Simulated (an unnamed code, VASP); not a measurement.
# Cross-check of Sb2Au between VASP and the unnamed code, part 2 of 2

One calculation is typed for both programs; each brings its own data sets and cutoff. How far apart do they land?  The cell comes out of the VASP series on this material, whose earlier steps may have relaxed, scaled or displaced it; both programs get it as it stands.

VASP 6.6.1 and the unnamed code.

So far: Starting point; the unnamed code: band structure, PBE, spin-orbit coupling; VASP: band structure, PBE, spin-orbit coupling.

**3. VASP: band structure, PBE, spin-orbit coupling (continued)**

Level of this step: PBE, spin-orbit coupling; plane waves and PAW (Sb, Au) (VASP).

Numbers of over 12 decimals in the logs are rounded to 6 here.

OUTCAR, selected parts (step 3):

```text
ion  position               nearest neighbor table
   1  0.250  0.250  0.250-   3 2.88   3 2.88   3 2.88   3 2.88   2 3.33   2 3.33   2 3.33   2 3.33
                             2 3.33   2 3.33
   2  0.750  0.750  0.750-   3 2.88   3 2.88   3 2.88   3 2.88   1 3.33   1 3.33   1 3.33   1 3.33
                             1 3.33   1 3.33
   3  0.000  0.000  0.000-   2 2.88   2 2.88   2 2.88   1 2.88   2 2.88   1 2.88   1 2.88   1 2.88

  LATTYP: Found a face centered cubic cell.
 ALAT       =     6.6560000000

 Subroutine GETGRP returns: Found 48 space group operations
 (whereof 48 operations were pure point group operations)

The static configuration has the point symmetry O_h .

 Found     29 irreducible k-points:

   k-points           NKPTS =     29   k-points in BZ     NKDIM =     29   number of bands    NBANDS=     32

   dimension x,y,z NGX =    32 NGY =   32 NGZ =   32
   dimension x,y,z NGXF=    64 NGYF=   64 NGZF=   64

   ENCUT  =  400.0 eV  29.40 Ry    5.42 a.u.   7.68  7.68  7.68*2*pi/ulx,y,z

   NELECT =      21.0000    total number of electrons

 k-points in reciprocal lattice and weights: Automatic mesh
   0.00000000  0.00000000  0.00000000       0.002
   0.12500000  0.00000000  0.00000000       0.016
   0.25000000  0.00000000  0.00000000       0.016
   0.37500000  0.00000000  0.00000000       0.016
   0.50000000  0.00000000  0.00000000       0.008
   0.12500000  0.12500000  0.00000000       0.012
   0.25000000  0.12500000  0.00000000       0.047
   0.37500000  0.12500000  0.00000000       0.047
   0.50000000  0.12500000  0.00000000       0.047
[...]
-0.37500000  0.50000000  0.12500000       0.023
  -0.25000000  0.50000000  0.25000000       0.012

 average (electrostatic) potential at core
       1 -84.6200       2 -84.6200       3 -66.1448

 E-fermi :   8.9015

 k-point     1 :       0.0000    0.0000    0.0000
  band No.  band energies     occupation
    ...
     18       8.5350      1.00000
     19       8.6048      1.00000
     20       8.6048      1.00000
     21       8.6048      1.00000
     22       8.6048      1.00000
     23       9.7830      0.00000
     24       9.7830      0.00000
     25       9.7830      0.00000
     26       9.7830      0.00000
     27      10.4181      0.00000
    ...

 k-point     2 :       0.1250    0.0000    0.0000
  band No.  band energies     occupation
    ...
     16       7.0622      1.00000
     17       7.9315      1.00000
     18       7.9315      1.00000
     19       8.2480      1.00000
     20       8.2480      1.00000
     21       8.9918      0.00000
     22       8.9918      0.00000
     23       9.3211      0.00000
     24       9.3211      0.00000
     25       9.6860      0.00000
    ...

 k-point     3 :       0.2500    0.0000    0.0000
  band No.  band energies     occupation
    ...
     18       7.0841      1.00000
     19       7.5805      1.00000
     20       7.5805      1.00000
     21       8.4738      1.00000
     22       8.4738      1.00000
     23       9.2392      0.00000
     24       9.2392      0.00000
     25       9.3756      0.00000
     26       9.3756      0.00000
     27      11.4717      0.00000
    ...

  Total        3.9982535      3.9982535      3.9982535      0.0000000      0.0000000     -0.0000000
  in kB       86.8962355     86.8962355     86.8962355      0.0000000      0.0000000     -0.0000000
  external PRESSURE =      86.8962355 kB  Pullay stress =       0.0000000 kB

  energy-cutoff  :      400.00
  volume of cell :       73.72
      direct lattice vectors                 reciprocal lattice vectors
     0.000000000  3.328000000  3.328000000    -0.150240385  0.150240385  0.150240385
     3.328000000  0.000000000  3.328000000     0.150240385 -0.150240385  0.150240385
     3.328000000  3.328000000  0.000000000     0.150240385  0.150240385 -0.150240385

 POSITION                                       TOTAL-FORCE (eV/Angst)
 -----------------------------------------------------------------------------------
      1.66400      1.66400      1.66400        -0.000000      0.000000     -0.000000
      4.99200      4.99200      4.99200         0.000000     -0.000000      0.000000
      0.00000      0.00000      0.00000        -0.000000      0.000000     -0.000000
 -----------------------------------------------------------------------------------
    total drift:                                0.000000     -0.000000     -0.000000

  FREE ENERGIE OF THE ION-ELECTRON SYSTEM (eV)
  ---------------------------------------------------
  free  energy   TOTEN  =       -11.5723855927 eV

  energy  without entropy=      -11.5723021210  energy(sigma->0) =      -11.57234386

 Spin-Orbit-Coupling matrix elements
 Ion:    1  E_soc:     -0.1246701
 Ion:    2  E_soc:     -0.1246701
 Ion:    3  E_soc:     -0.6026055

 total charge
# of ion       s       p       d       tot
------------------------------------------
    1        1.267   1.076   0.045   2.388
    2        1.267   1.076   0.045   2.388
    3        0.623   0.460   8.668   9.751
--------------------------------------------------
tot          3.156   2.611   8.759  14.526

 magnetization (x)
# of ion       s       p       d       tot
------------------------------------------
    1       -0.000   0.000  -0.000   0.000
    2        0.000   0.000  -0.000   0.000
    3       -0.000  -0.000  -0.000  -0.000
--------------------------------------------------
tot         -0.000   0.000  -0.000   0.000

 magnetization (y)
# of ion       s       p       d       tot
------------------------------------------
    1       -0.000   0.000   0.000  -0.000
    2        0.000   0.000   0.000   0.000
    3       -0.000   0.000   0.000  -0.000
--------------------------------------------------
tot          0.000   0.000   0.000   0.000

 magnetization (z)
# of ion       s       p       d       tot
------------------------------------------
    1        0.000   0.000   0.000   0.000
    2        0.000   0.000   0.000   0.000
    3       -0.000  -0.000   0.000  -0.000
--------------------------------------------------
tot         -0.000  -0.000   0.000   0.000

[... 3 further parts left out ...]
```

The run ends at a pressure of 8.69 GPa.

**4. Differences**

Known differences besides the PAW data sets themselves: spin-orbit coupling enters by fully relativistic files in the unnamed code and inside the spheres in VASP; the data sets hold 49 valence electrons in the unnamed code (fully relativistic PAW (standard-fr) files) and 21 in VASP; the cutoff is 420 eV in the unnamed code and 400 eV in VASP. Total energies have different zeros and are not compared.

The two programs side by side:

| quantity | unnamed code | VASP | difference |
| --- | --- | --- | --- |
| pressure (GPa) | 8.82 | 8.69 | +0.13 |

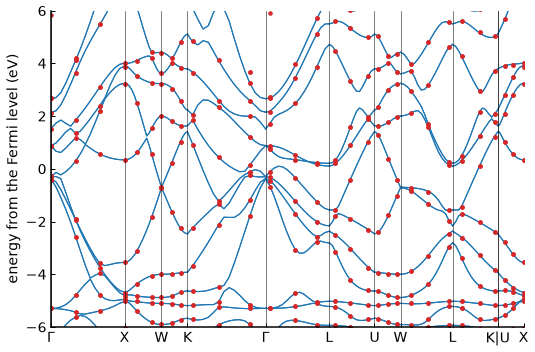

Bands from VASP (lines) and levels from the unnamed code (dots). Dots without a line are higher empty bands that the VASP plot leaves out.

Levels from 3 eV below to 2 eV above the Fermi level differ by 10 meV r.m.s. and 30 meV at most; each VASP level is matched to the nearest of the unnamed code, which flatters the figure a little. The unnamed code's pressure holds a Pulay correction of 0.04 GPa; VASP's holds none.

**5. Results**

```json
{"r.m.s. difference of levels near the Fermi level (band structure, PBE, spin-orbit coupling)": "10 meV"}
```

The r.m.s. difference of levels near the Fermi level is 10 meV (band structure, PBE, spin-orbit coupling), within the 80 meV picked in this series as the mark of a large difference. 2 further runs on this material are not shown. Differences of this kind measure data sets and numerical settings, not the functional's error against experiment.

Wall times of the underlying runs (SCF and bands, PBE, spin-orbit, Sb2Au, 3 atoms, k-mesh 8×8×8), on shared hosts:

| program | cutoff | hardware | wall time |
| --- | --- | --- | --- |
| VASP | 400 eV | 4 MPI ranks of Intel Xeon 6975P-C (Granite Rapids) | not given |
| unnamed code | 420 eV | 2 threads of Arm Neoverse V1 | 42 s |

[Lines on the potential files, build, host, timing and source positions are cut from VASP's logs without a mark.]

[Logs are printed without paths, hosts, clocks, repeated set-up lines and the standing remarks that a program may print on its own settings, such as how far it seeks lower states.]

[Hosts, paths, dates, database ids (printed as entryN), source tags and the programs' standing remarks are cut or masked in the printed files.]
